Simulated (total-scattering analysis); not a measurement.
# Liquid ethylene glycol: G(r) peak by peak

680 atoms of liquid ethylene glycol at 300 K were simulated by classical molecular dynamics, MMFF94 bonds, angles, torsions, charges and radii (Halgren, J. Comput. Chem. 17, 490 (1996)) in harmonic and 12-6 forms. The density is 1.11 g/cm³, the mean pressure 0.1 GPa at fixed volume. All curves are averages over 8.0 ps.

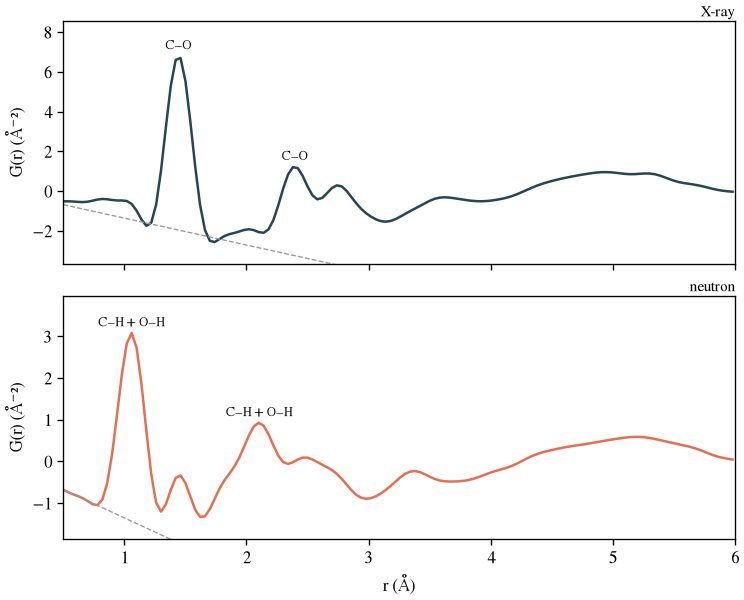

In the X-ray curve the peak at 1.44 Å comes mainly from C–O pairs and that at 2.40 Å from C–O pairs. In the neutron curve the peak at 1.06 Å comes mainly from C–H and O–H pairs together and that at 2.10 Å from C–H and O–H pairs together. X-rays bring out C–O (33 % of their weight at Q = 0, 7 % for neutrons), neutrons H–H (38 % against 3 %). Hydrogen is taken as deuterium. At small r no two atoms meet, and G(r) follows −4πρ₀r (dashed) with ρ₀ = 0.1077 atoms per Å³. Measured curves are checked by that slope. The curves include the broadening of a measurement up to Q = 25 Å⁻¹ with a Lorch window.

Run time: 2.5 min on 1 thread of Arm Neoverse V1, shared host (LAMMPS, dynamics of 48300 steps in all, H3CO, 680 atoms).

[The MMFF94 radii named for the starting cell were scaled by 0.96; in molecules described by MMFF94, hydrogen bound to N, O or S took a small fixed 12-6 site in their place.]
